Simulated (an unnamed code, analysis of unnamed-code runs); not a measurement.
# C (Fd-3m): N3V, q = 0, part 2 of 2

One charge state (0) of a complex in C (Fd-3m), run in a cell of 250 host atoms with 1 site emptied and 3 N put on sites of the host.

unnamed code; plane-wave PAW DFT, PBEsol; relaxation and single points of a defect supercell.

So far: The structure; Relaxing the atoms, PBEsol.

## Step 3: Levels and charges at this geometry

Level of this step: plane-wave PAW DFT, PBEsol; single point of a neutral defect supercell on the structure relaxed with PBEsol (unnamed code).

This run also reports how far each state near the gap is spread, and the spin density at the nuclei.

q0_M1.point/input.yaml

```yaml
crystal:
  checkpoint: "../q0_M1.relax_smeared.run"
  host: checkpoint
basis:
  ecutwfc: 420
  xc_grid: 2
hamiltonian:
  xc: pbesol
kpoints:
  mp_grid: { grid: [1, 1, 1] }
magnetization:
  spin_polarized: true
  initial_magnetization: 1
  spin_locking: { lock_magnetization: hard }
scf:
  occupations: { method: fermi_dirac, width: 0.01 }
  max_iter: 100
output:
  forces: true
  eigenvalues: true
  charged_corrections:
    epsilon: 5.87
    static_epsilon: 5.87
    defect_position: [0.45, 0.45, 0.45]
  eigenstates: { localisation: true }
  populations: true
  efg: {}
  band_densities: [{ bands: [v1, v1] }, { bands: [c1, c1] }]
  write_density: true
  write_potential: true
  volumetric_format: npy
checkpoint:
  read: "../q0_M1.relax_smeared.run"
  write: "../q0_M1.point.run"
  compress: false
  write_wavefunctions: false
  write_every: 100000
```

On the command line:

```sh
$ dft run input.yaml --threads 4 --pin off --max-ram 18841MiB --backend cpu --events-out ev --progress --plain --runs-dir out
```

Numbers of over 12 decimals in the logs are rounded to 6 here.

The log of the run:

```text
[...]
Warning: at least one further symmetry operation maps every atom of the structure, as the run holds it, onto an atom to within 1.42e-5 (fractional), and is not used: to satisfy it, and what else the atoms miss by up to 2.00e-5, twice [...]
crystal.checkpoint: the structure is that of <dir>, a `relax` run, at its step 6: its result, under pbesol at a charge of 0 e; 249 atoms read, 0 with a starting moment; crystal.structure_sha256 for this input is
[...]
Crystal: 249 atoms, lattice volume = 1402.588 Å³
Basis set: ecut = 420 eV, 27317 PW (Γ), exchange–correlation on 180×180×180 points (8 copies of the dense FFT grid, shifted against one another)
Bands: 749, of which v1, the nominal top of the filled ones, is band 500 counted from 1 (499 counted from 0)
Symmetry: 1 space group operations
[...]
k-points: 1
[...]
Starting moments: Σ|m| = 1 μB on 249 of 249 sites; this step starts from the density that it was given
[...]
SCF iter   1: F=—  HF=-61807.258369 eV  |F-HF|=—  |Δ(HF+E_count)|=         —  Δρ=3.95e-7 (↑3.95e-7 ↓3.93e-7)  dr2=6.81e-9  dr2_m=3.41e-11  M=1.000 μB ∫|m|=1.135 μB  β_m=0.30  ethr=2.38e-12  ⟨swp⟩=4.0  Hψ=3473  notcnv=0
[...]
SCF iter   2: F=-61807.258369 eV  HF=-61807.258369 eV  |F-HF|=2.18e-10  |Δ(HF+E_count)|=  3.71e-10  Δρ=3.00e-7 (↑2.99e-7 ↓3.00e-7)  dr2=3.90e-9  dr2_m=2.03e-11  M=1.000 μB ∫|m|=1.135 μB  ethr=1.00e-12  ⟨swp⟩=6.0  Hψ=5445  notcnv=0
SCF 1 converged in 2 iterations: F = -61807.258369 eV  dr2 = 3.90e-9
[...]
SCF converged after 2 iterations
Magnetization: 1.0000 μB (500.0000 up, 499.0000 down)
Absolute magnetization: 1.1352 μB (∫|ρ↑−ρ↓|, with the PAW one-centre terms)
[...]
Per-site moments (μB) at R_I (Å): [(9.049779326649692e-5, 0.634690), (-1.6476265296927773e-5, 0.634690), (0.000114474, 0.634652), [... 246 left out ...]
Free energy (F): -61807.258369 eV
[...]
Internal energy: -61807.258369 eV  (E = F + TS)
E sigma→0 (E₀):  -61807.258369 eV
Fermi energy:    15.088233 (↑ 15.950272, ↓ 14.711120) eV
[...]
--- Forces (eV/Å), atoms counted from 1 ---
  atom   1  C     -0.00027249    -0.00001426    -0.00022170
  atom   2  C      0.00004340     0.00002794     0.00012838
  [... 73 atoms left out ...]
  atom  76  C      0.00006489    -0.00423969    -0.00553748
  [... 1 atom left out ...]
  atom  78  C      0.00361012     0.00001108    -0.00497128
  [... 7 atoms left out ...]
  atom  86  C      0.00151802    -0.00380989     0.00041247
  [... 38 atoms left out ...]
  atom 125  N     -0.00124639     0.00783406     0.00918469
  atom 126  N     -0.00766183     0.00420486     0.00562246
  [... 7 atoms left out ...]
  atom 134  N     -0.00779589     0.00738670     0.00253311
  [... 30 atoms left out ...]
  atom 165  C      0.00137324    -0.00087177    -0.00059177
  [... 7 atoms left out ...]
  atom 173  C      0.00198818    -0.00063181    -0.00191927
  atom 174  C     -0.00831568     0.00674992     0.00640156
  atom 175  C      0.00060688    -0.00225452    -0.00237868
  [... 74 atoms left out ...]
  max |Σ_I F_I| component: 1.78e-5 eV/Å
--- PAW observables at the nuclei: V_zz in 10²¹ V/m², potentials from the cell's mean, atoms counted from 1 ---
  [... 150 lines on atoms farther from the defect left out ...]
  atom  76  C  V_zz =    +1.680902   η = 0.0236   by run symmetry: allowed
            electrostatic potential = -418.359247 V   contact ρ = 859.060896 e/Å³   contact ρ_s (e/Å³): all electrons +0.000498, valence +0.004336
  [... 2 lines on atoms farther from the defect left out ...]
  atom  78  C  V_zz =    +1.681012   η = 0.0235   by run symmetry: allowed
[...]
atom  86  C  V_zz =    +1.681503   η = 0.0233   by run symmetry: allowed
[...]
atom 125  N  V_zz =   -13.030058   η = 0.0090   by run symmetry: allowed
[...]
atom 126  N  V_zz =   -13.027597   η = 0.0090   by run symmetry: allowed
[...]
atom 134  N  V_zz =   -13.028878   η = 0.0091   by run symmetry: allowed
[...]
atom 165  C  V_zz =    -0.716384   η = 0.5775   by run symmetry: allowed
[...]
atom 173  C  V_zz =    -0.716174   η = 0.5774   by run symmetry: allowed
[...]
atom 174  C  V_zz =    -0.507740   η = 0.0001   by run symmetry: allowed
[...]
atom 175  C  V_zz =    -0.716040   η = 0.5775   by run symmetry: allowed
[...]
--- Band table (eV) ---
[...]
--- Löwdin populations: 249 sites ---
  site symbol       q [e]    m [muB]
     0      C      3.9874     0.0002
     1      C      3.9873    -0.0000
  [... 73 atoms left out ...]
    75      C      3.8928     0.0020
  [... 1 atom left out ...]
    77      C      3.8928     0.0020
  [... 7 atoms left out ...]
    85      C      3.8928     0.0020
  [... 38 atoms left out ...]
   124      N      5.1832     0.0254
   125      N      5.1833     0.0254
  [... 7 atoms left out ...]
   133      N      5.1832     0.0254
  [... 30 atoms left out ...]
   164      C      3.9819    -0.0235
  [... 7 atoms left out ...]
   172      C      3.9819    -0.0235
   173      C      4.0272     0.7319
   174      C      3.9819    -0.0235
  [... 74 atoms left out ...]
  spilling = 0.003311 (of n_electrons = 999.000000)
--- Band densities, each state counted as filled ---
  window                                       electrons  max residual (eV)  cut levels
  bands: [v1, v1]                    1.000000 + 1.000000             7.7e-6           0
  bands: [c1, c1]                    1.000000 + 1.000000             2.3e-6           2
```

The job ended after 1.8 min (4 threads of Arm Neoverse V1, shared host; peak memory 4.7 GiB; 7.1 min of CPU time).

States next to the filling edge at the first k-point, on the run's own zero (eigenstates.tsv). The participation number counts the atoms that a state is spread over, of 249; bands count from 0.

```csv
spin,band,energy (eV),occupation,participation,largest share on,share
down,493,12.068,1.00,164.4,C205,0.01
down,494,13.065,1.00,38.9,N125,0.14
down,495,13.065,1.00,38.9,N126,0.12
down,496,13.293,1.00,232.1,C174,0.01
down,497,13.690,1.00,19.8,N126,0.16
down,498,13.690,1.00,19.8,N125,0.20
down,499,15.725,0.00,3.8,C174,0.50
down,500,17.464,0.00,234.5,C38,0.01
down,501,17.464,0.00,234.5,N125,0.01
down,502,17.470,0.00,237.7,C130,0.01
down,503,17.470,0.00,237.7,C138,0.01
up,494,13.044,1.00,34.9,N125,0.15
up,495,13.044,1.00,34.9,N126,0.13
up,496,13.238,1.00,179.8,C174,0.04
up,497,13.662,1.00,22.6,N126,0.15
up,498,13.662,1.00,22.6,N125,0.19
up,499,14.451,1.00,5.0,C174,0.43
up,500,17.460,0.00,234.6,C38,0.01
up,501,17.460,0.00,234.6,N125,0.01
up,502,17.468,0.00,237.7,C130,0.01
up,503,17.468,0.00,237.7,C138,0.01
up,504,17.483,0.00,231.2,C37,0.01
```

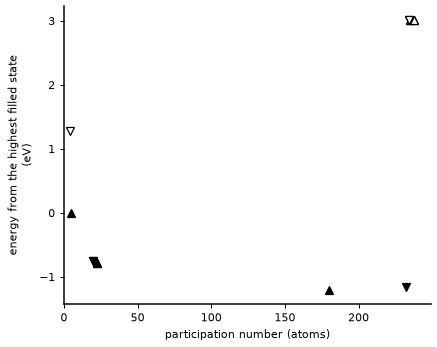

States next to the filling edge at the first k-point: energy against spread. Filled marks are occupied, open marks empty; triangles up and down are the spins.

Under PBEsol at the zone centre alone, the highest filled state is spin up, spread over 5 of 249 atoms, and the lowest empty one, 1.27 eV above it, is spin down, spread over 4 of 249 atoms.

Löwdin populations of the atoms near the centre, and their excess over far atoms of the same element, which can also hold differences between inequivalent host sites (the log counts sites from 0):

```csv
atom,distance from the centre (Å),electrons,excess
N125,1.65,5.183,-
N134,1.66,5.183,-
N126,1.66,5.183,-
C174,1.68,4.027,0.040
C76,2.49,3.893,-0.094
C86,2.49,3.893,-0.094
C78,2.49,3.893,-0.094
C173,2.49,3.982,-0.005
```

The largest moments in the atoms' spheres: C174 0.31, C214 0.03, C222 0.03, C224 0.03, N126 0.02, N134 0.02 μB.

Contact couplings A = (2/3) μ0 ge μB gN μN ρs / (2S h), for each element's most abundant magnetic isotope:

```csv
atom,isotope,distance from the centre (Å),contact spin density (e/Å³),A (MHz)
C174,13C,1.68,1.12,186.2
C214,13C,3.88,0.200,33.3
C224,13C,3.88,0.200,33.3
C222,13C,3.88,0.200,33.3
C165,13C,2.49,-0.102,-16.9
C173,13C,2.49,-0.102,-16.9
C175,13C,2.50,-0.102,-16.9
N126,14N,1.66,0.172,8.2
N134,14N,1.66,0.172,8.2
N125,14N,1.65,0.172,8.2
```

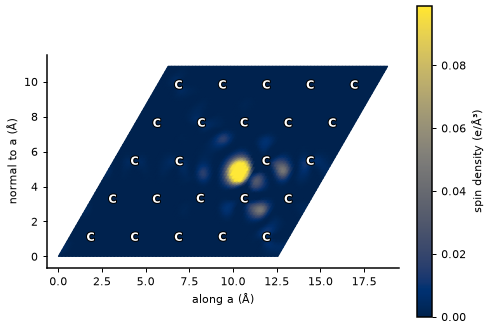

Spin density in the ac plane at fractional y = 0.450, through the centre, with atoms of C within 0.45 Å of it.

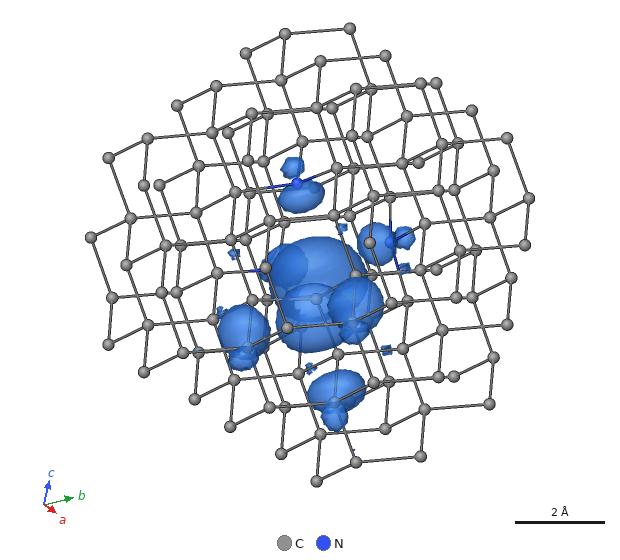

Surface of spin density = 0.014 e/Å³, which holds about 70 % of the integral of its size. Atoms within 5.5 Å of the centre are drawn.

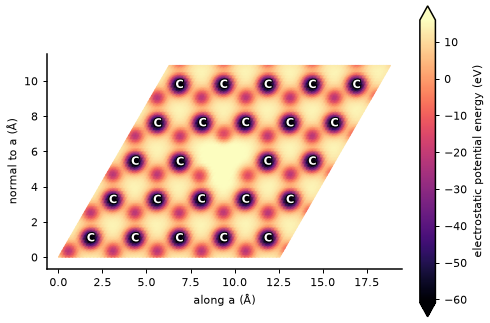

Electrostatic potential energy in the ac plane at fractional y = 0.450, through the centre, with atoms of C within 0.45 Å of it. With pseudopotentials it is smooth inside the atoms' cores, unlike the true potential.

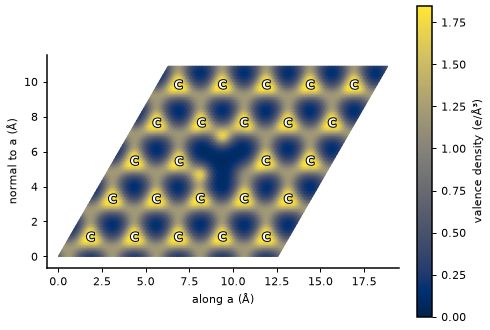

Valence density in the ac plane at fractional y = 0.450, through the centre, with atoms of C within 0.45 Å of it. It is the smooth field of the valence electrons, not physical close to the nuclei.

From the caveats of place-levels on the PBEsol run of this state at the zone centre alone, each cut to its opening words:

- charge 0 (1 μB): its only k-point is the zone centre, where a defect's energies can be off by tenths of an eV or more
- charge 0 (1 μB): flagged: stability check not made

## Step 4: What came out

```yaml
charge: 0
total_moment: 1.00 μB, locked in the input
energy_gained_in_the_first_finished_relaxation_of_this_state_as_set_up: 15.06 eV, from the randomly displaced start
largest_displacement_from_the_ideal_sites: 0.14 Å
atoms_nearest_to_the_centre: N 1.65, N 1.66, N 1.66, C 1.68, C 2.49, C 2.49, C 2.49, C 2.49, C 2.49, C 2.50, C 2.50, C 2.50, C 2.51, C 2.51 Å
highest_filled_state_at_the_first_k_point: spin up, spread over 5 of 249 atoms
lowest_empty_state_at_the_first_k_point: 1.27 eV above it, spin down, spread over 4 of 249 atoms
largest_contact_hyperfine_coupling: 186 MHz (13C, C174)
```

In words: At charge 0 the cell relaxes by 15.06 eV from its start (a figure that depends in part on that start) in its first finished relaxation; after the last one (PBEsol) atoms stand up to 0.14 Å from the ideal sites; at the first k-point the highest filled state is spread over 5 of 249 atoms and the lowest empty one lies 1.27 eV above it. place-levels (PBEsol) holds charge 0 at 1 μB. The energy fell by 15.057 eV from the randomly displaced start; against the sites as typed, C174 ends farthest off, by 0.14 Å, once the mean shift is taken out. Limits: PBEsol makes the gap too small and tends to spread out bound carriers.

[Logs are printed without paths, hosts, clocks, repeated set-up lines and the standing remarks that a program may print on its own settings, such as how far it seeks lower states.]

[Hosts, paths, dates, database ids (printed as entryN), source tags and the programs' standing remarks are cut or masked in the printed files.]

[A defect's name tells the site on which it was built; relaxed atoms can leave that site.]

[For some hosts the program warned that the k-mesh of the response run may be too coarse for force constants and the static dielectric constant; such warnings are not shown here.]
